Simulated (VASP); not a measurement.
## Nb: cell size against the level of theory

How close do the usual functionals, with and without dispersion, come to the cell of Nb? The levels: LDA, PBEsol, PBE, r2SCAN, PBE + D3(BJ), r2SCAN + rVV10, PBEsol + D3(BJ) and RPBE. LASPH is on for some levels and off for others; the table marks which. The start is a cell from a database of measured crystal structures.

Program: VASP 6.6.1. Level of theory: LDA; plane waves and PAW (Nb_sv), in the first sound run; inputs show where later runs differ. Results are calculated unless marked as measured.

**What experiment says.**

“Metal-Ceramic Beads Based on Niobium and Alumina Produced by Alginate Gelation” (2021, pmc:8509643) reports for Nb, by powder XRD, Rietveld refinement (commercial niobium raw powder with minor carbide and oxide phases): lattice constant a (a of elemental niobium) 3.3058 Å [Commercial niobium powder with minor Nb2C and NbO; possible dissolved interstitial …].

### 1. Starting point

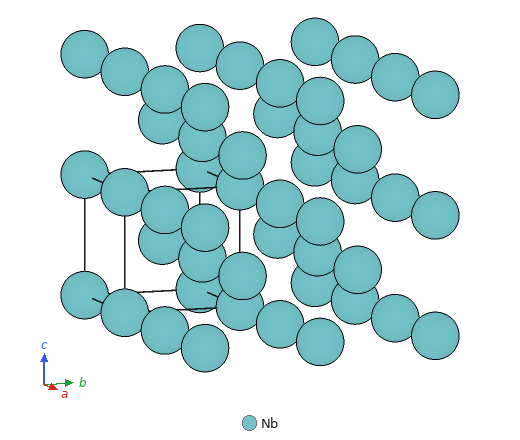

The cell as given, slightly off an axis (niobium teal). 3×2×2 cells are drawn. This picture shows the conventional cell, with its axes. Some periodic images of atoms are drawn too.

As a file:

```
Nb
1.0
    -1.65061    1.65061    1.65061
     1.65061   -1.65061    1.65061
     1.65061    1.65061   -1.65061
Nb
1
Cartesian
  0.0000 0.0000 0.0000
```

### 2. Relaxation with LDA

The start need not lie at this functional's minimum. ISIF = 3 frees volume, shape and positions, and EDIFFG sets the threshold on forces and stress at which the search stops. LDA, the lowest rung, knows the local density alone.

File INCAR:

```
SYSTEM = Nb
PREC = Accurate
ENCUT = 520
EDIFF = 1E-06
NELM = 100
ISMEAR = -1
SIGMA = 0.05
LREAL = .FALSE.
ALGO = Normal
GGA = CA
NBANDS = 12
LORBIT = 11
LWAVE = .FALSE.
LCHARG = .FALSE.
KPAR = 2
IBRION = 2
NSW = 60
ISIF = 3
EDIFFG = -0.01
```

File POSCAR:

```
Nb
1.0
   -1.6506050000      1.6506050000      1.6506050000
    1.6506050000     -1.6506050000      1.6506050000
    1.6506050000      1.6506050000     -1.6506050000
Nb
1
Direct
    0.0000000000      0.0000000000      0.0000000000
```

File KPOINTS:

```
Automatic mesh
0
Gamma
9 9 9
0 0 0
```

Potentials, in the order of the species: Nb_sv (PBE family, release 64).

Command:

```sh
$ mpirun -np 2 vasp_std
```

What it wrote:

```text
[banner, memory and clock lines left out]
running    2 mpi-ranks, on    1 nodes
 distrk:  each k-point on    1 cores,    2 groups
 distr:  one band on    1 cores,    1 groups

 POSCAR found type information on POSCAR Nb
 POSCAR found :  1 types and       1 ions
|                                                                             |
|               ----> ADVICE to this user running VASP <----                  |
|                                                                             |
|     You enforced a specific xc type in the INCAR file but a different       |
|     [... a line on the potential file left out ...]
|     I HOPE YOU KNOW WHAT YOU ARE DOING!                                     |
|                                                                             |

 LDA part: xc-table for (Slater(with rela. corr.)+CA(PZ))
 , standard interpolation
 POSCAR, INCAR and KPOINTS ok, starting setup
 FFT: planning ... GRIDC
 FFT: planning ... GRID_SOFT
 FFT: planning ... GRID
 WAVECAR not read
 entering main loop
       N       E                     dE             d eps       ncg     rms          rms(c)
DAV:   1     0.117309194215E+03    0.11731E+03   -0.73119E+03   840   0.109E+03
DAV:   2    -0.681175286678E+01   -0.12412E+03   -0.11955E+03   904   0.387E+02
DAV:   3    -0.114922727947E+02   -0.46805E+01   -0.44076E+01  1192   0.663E+01
DAV:   4    -0.118143870377E+02   -0.32211E+00   -0.32019E+00  1240   0.157E+01
DAV:   5    -0.118216309596E+02   -0.72439E-02   -0.72430E-02  1144   0.207E+00    0.755E+00
DAV:   6    -0.113522933716E+02    0.46934E+00   -0.69100E-01  1360   0.101E+01    0.258E+00
DAV:   7    -0.112907143948E+02    0.61579E-01   -0.19235E-01  1372   0.521E+00    0.922E-01
DAV:   8    -0.112932282863E+02   -0.25139E-02   -0.11249E-02  1004   0.135E+00    0.569E-02
DAV:   9    -0.112932856167E+02   -0.57330E-04   -0.76982E-04  1380   0.277E-01    0.268E-02
DAV:  10    -0.112932949775E+02   -0.93608E-05   -0.20723E-05  1012   0.487E-02    0.122E-02
DAV:  11    -0.112932932179E+02    0.17596E-05   -0.55951E-06  1100   0.342E-02    0.299E-03
DAV:  12    -0.112932931612E+02    0.56724E-07   -0.20443E-07   628   0.653E-03
   1 F= -.11293293E+02 E0= -.11287435E+02  d E =-.112933E+02
 curvature:   0.00 expect dE= 0.000E+00 dE for cont linesearch  0.000E+00
 trial: gam= 0.00000 g(F)=  0.154E-61 g(S)=  0.140E+00 ort = 0.000E+00 (trialstep = 0.100E+01)
 search vector abs. value=  0.140E+00
 bond charge predicted
       N       E                     dE             d eps       ncg     rms          rms(c)
DAV:   1    -0.141007420854E+02   -0.28074E+01   -0.81761E+01  1156   0.130E+02    0.159E+01
DAV:   2    -0.115216324407E+02    0.25791E+01   -0.54482E+00  1148   0.319E+01    0.440E+00
DAV:   3    -0.111093235886E+02    0.41231E+00   -0.23343E+00  1428   0.167E+01    0.342E+00
DAV:   4    -0.111727484703E+02   -0.63425E-01   -0.77906E-02  1148   0.319E+00    0.129E+00
DAV:   5    -0.112191124256E+02   -0.46364E-01   -0.20723E-01  1324   0.340E+00    0.641E-01
DAV:   6    -0.112150475333E+02    0.40649E-02   -0.60563E-03  1064   0.883E-01    0.168E-01
DAV:   7    -0.112148572006E+02    0.19033E-03   -0.51965E-03  1348   0.524E-01    0.193E-02
DAV:   8    -0.112148629045E+02   -0.57039E-05   -0.68029E-05  1008   0.723E-02    0.133E-02
DAV:   9    -0.112148611327E+02    0.17718E-05   -0.52105E-06  1060   0.333E-02    0.393E-03
DAV:  10    -0.112148612669E+02   -0.13421E-06   -0.10610E-06   864   0.744E-03
   2 F= -.11214861E+02 E0= -.11211140E+02  d E =0.784319E-01
[...]
3 F= -.11318140E+02 E0= -.11313195E+02  d E =-.248471E-01
 curvature:  -0.15 expect dE=-0.259E-04 dE for cont linesearch -0.259E-04
 ZBRENT: interpolating
 opt :   0.3449  next Energy=   -11.318165 (dE=-0.249E-01)
 bond charge predicted
       N       E                     dE             d eps       ncg     rms          rms(c)
DAV:   1    -0.113184732540E+02   -0.33373E-03   -0.83079E-03  1140   0.132E+00    0.147E-01
DAV:   2    -0.113181885677E+02    0.28469E-03   -0.64952E-04  1208   0.340E-01    0.412E-02
DAV:   3    -0.113181555556E+02    0.33012E-04   -0.23525E-04  1492   0.157E-01    0.267E-02
DAV:   4    -0.113181618715E+02   -0.63158E-05   -0.53591E-06  1064   0.247E-02    0.133E-02
DAV:   5    -0.113181680115E+02   -0.61401E-05   -0.16718E-05  1384   0.291E-02    0.546E-03
DAV:   6    -0.113181678985E+02    0.11306E-06   -0.34000E-07   592   0.761E-03
   4 F= -.11318168E+02 E0= -.11313256E+02  d E =-.248747E-01
 curvature:  -0.15 expect dE=-0.282E-06 dE for cont linesearch -0.282E-06
 trial: gam=-0.00370 g(F)=  0.116E-59 g(S)=  0.194E-05 ort = 0.521E-03 (trialstep = 0.869E+00)
 search vector abs. value=  0.127E-09
 reached required accuracy - stopping structural energy minimisation
```

Run time: 14 s. Hardware: 2 MPI ranks of AMD EPYC 7R43, shared host; peak memory 0.21 GiB; 27 s of CPU time.

The logs omit lines about the potential files and the build; timing stands in the text.

Parts of OUTCAR (step 2):

```text
ion  position               nearest neighbor table
   1  0.000  0.000  0.000-

  LATTYP: Found a body centered cubic cell.
 ALAT       =     3.3012100000

 Subroutine GETGRP returns: Found 48 space group operations
 (whereof 48 operations were pure point group operations)

The static configuration has the point symmetry O_h .

 Found     35 irreducible k-points:

   k-points           NKPTS =     35   k-points in BZ     NKDIM =     35   number of bands    NBANDS=     12

   dimension x,y,z NGX =    24 NGY =   24 NGZ =   24
   dimension x,y,z NGXF=    48 NGYF=   48 NGZF=   48

   ENCUT  =  520.0 eV  38.22 Ry    6.18 a.u.   5.32  5.32  5.32*2*pi/ulx,y,z

   NELECT =      13.0000    total number of electrons

 k-points in reciprocal lattice and weights: Automatic mesh
   0.00000000  0.00000000  0.00000000       0.001
   0.11111111  0.00000000  0.00000000       0.016
   0.22222222  0.00000000  0.00000000       0.016
   0.33333333  0.00000000  0.00000000       0.016
   0.44444444  0.00000000  0.00000000       0.016
   0.11111111  0.11111111  0.00000000       0.033
   0.22222222  0.11111111  0.00000000       0.066
   0.33333333  0.11111111  0.00000000       0.066
   0.44444444  0.11111111  0.00000000       0.033
[...]
-0.44444444 -0.44444444  0.33333333       0.011
  -0.44444444  0.44444444  0.44444444       0.008

 average (electrostatic) potential at core
       1 -75.6846

 E-fermi :  11.6759

 k-point     1 :       0.0000    0.0000    0.0000
  band No.  band energies     occupation
      1     -42.3436      2.00000
      2     -17.6670      2.00000
      3     -17.6670      2.00000
      4     -17.6670      2.00000
      5       5.6508      2.00000
      6      11.9740      0.00513
      7      11.9740      0.00513
      8      11.9740      0.00513
      9      15.0535      0.00000
     10      15.0535      0.00000
    ...

 k-point     2 :       0.1111    0.0000    0.0000
  band No.  band energies     occupation
    ...
      2     -17.8714      2.00000
      3     -17.7285      2.00000
      4     -17.6691      2.00000
      5       6.1769      2.00000
      6      11.6523      1.23183
      7      11.8741      0.03729
      8      12.4945      0.00000
      9      14.6269      0.00000
     10      15.0583      0.00000
     11      26.4552      0.00000
    ...

 k-point     3 :       0.2222    0.0000    0.0000
  band No.  band energies     occupation
    ...
      3     -17.8812      2.00000
      4     -17.6743      2.00000
      5       7.3757      2.00000
      6      10.9405      2.00000
      7      11.5376      1.88160
      8      13.9748      0.00000
      9      14.4350      0.00000
     10      15.1597      0.00000
     11      26.6044      0.00000
     12      28.4677      0.00000

  Total       -0.0036584     -0.0036584     -0.0036584      0.0000000     -0.0000000      0.0000000
  in kB       -0.3424076     -0.3424076     -0.3424076      0.0000000     -0.0000000      0.0000000
  external PRESSURE =      -0.3424076 kB  Pullay stress =       0.0000000 kB

  energy-cutoff  :      520.00
  volume of cell :       17.12
      direct lattice vectors                 reciprocal lattice vectors
    -1.623554582  1.623554582  1.623554582     0.000000000  0.307966240  0.307966240
     1.623554582 -1.623554582  1.623554582     0.307966240  0.000000000  0.307966240
     1.623554582  1.623554582 -1.623554582     0.307966240  0.307966240  0.000000000

 POSITION                                       TOTAL-FORCE (eV/Angst)
 -----------------------------------------------------------------------------------
      3.24711      0.00000      0.00000        -0.000000      0.000000     -0.000000
 -----------------------------------------------------------------------------------
    total drift:                                0.000000      0.000000      0.000000

  FREE ENERGIE OF THE ION-ELECTRON SYSTEM (eV)
  ---------------------------------------------------
  free  energy   TOTEN  =       -11.3181678985 eV

  energy  without entropy=      -11.3083434668  energy(sigma->0) =      -11.31325568

 reached required accuracy - stopping structural energy minimisation

 total charge
# of ion       s       p       d       tot
------------------------------------------
    1        2.231   5.997   2.593  10.820

[... 3 further parts left out ...]
```

CONTCAR:

```
Nb
   1.00000000000000
    -1.6235545818602966    1.6235545818602966    1.6235545818602966
     1.6235545818602966   -1.6235545818602966    1.6235545818602966
     1.6235545818602966    1.6235545818602966   -1.6235545818602966
  Nb
     1
Direct
     0.0000000000000000    1.0000000000000000    1.0000000000000000
```

This run has no spin polarisation. Its electron count is odd, so without a moment it is a metal by construction. The k-mesh is coarse for a metal. The PAW data sets were made with PBE, though LDA sets exist; this is a small mismatch. The run keeps the 48 symmetry operations of its start, so it cannot find a distortion of lower symmetry.

The steps of the relaxation:

| step | energy less that of the first step (eV) | largest force (eV/Å) | pressure (GPa) | volume (Å³) |
| --- | --- | --- | --- | --- |
| 1 | 0.0000 | 0.0000 | -8.77 | 17.99 |
| 2 | 0.0784 | 0.0000 | 22.83 | 15.54 |
| 3 | -0.0248 | 0.0000 | -0.32 | 17.14 |
| 4 | -0.0249 | 0.0000 | -0.03 | 17.12 |

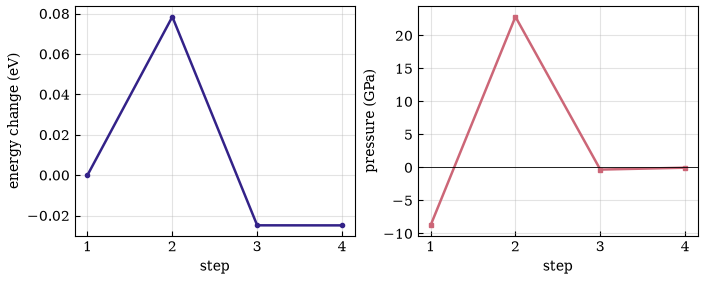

Energy and pressure along the relaxation.

```csv
"conventional cell, symmetrised",before,after,change
a (Å),3.301,3.247,-1.6 %
b (Å),3.301,3.247,-1.6 %
c (Å),3.301,3.247,-1.6 %
volume (Å³/atom),17.99,17.12,-4.8 %
```

Final coordinates:

```cif
data_structure
_symmetry_space_group_name_H-M 'P 1'
_symmetry_Int_Tables_number 1
_cell_length_a 2.8121
_cell_length_b 2.8121
_cell_length_c 2.8121
_cell_angle_alpha 109.471
_cell_angle_beta 109.471
_cell_angle_gamma 109.471
_cell_volume 17.12
loop_
_atom_site_label
_atom_site_type_symbol
_atom_site_fract_x
_atom_site_fract_y
_atom_site_fract_z
_atom_site_occupancy
Nb1 Nb 0.00000 0.00000 0.00000 1
```

This step gave:

```yaml
electrons: 13
bands: 12
irreducible_k_points: 35
symmetry_operations: 48
free_energy_toten: -11.32 eV
energy_at_zero_smearing: -11.31 eV
fermi_energy: 11.68 eV
pressure: -0.03424 GPa
metallic: yes
scf_cycles_over_all_ionic_steps: 37
```

It ends with forces that vanish by symmetry and a pressure of -0.03 GPa. The volume lies -4.8 % from that of the database's start, which holds the thermal and zero-point expansion of its experiment. LDA is known to overbind. The conventional cell has a = 3.247 Å.

(Continued in part 2 of 3.)

[Lines on the potential files, build, host, timing and source positions are cut from VASP's logs without a mark.]

[Logs are printed without paths, hosts, clocks, repeated set-up lines and the standing remarks that a program may print on its own settings, such as how far it seeks lower states.]

[Hosts, paths, dates, database ids (printed as entryN), source tags and the programs' standing remarks are cut or masked in the printed files.]

[A measured line is paired with the nearest computed mode of its activity, which favours agreement.]

[In band tables of VASP the shares of atoms and orbitals are scaled to a sum of 1 inside the atoms' spheres.]
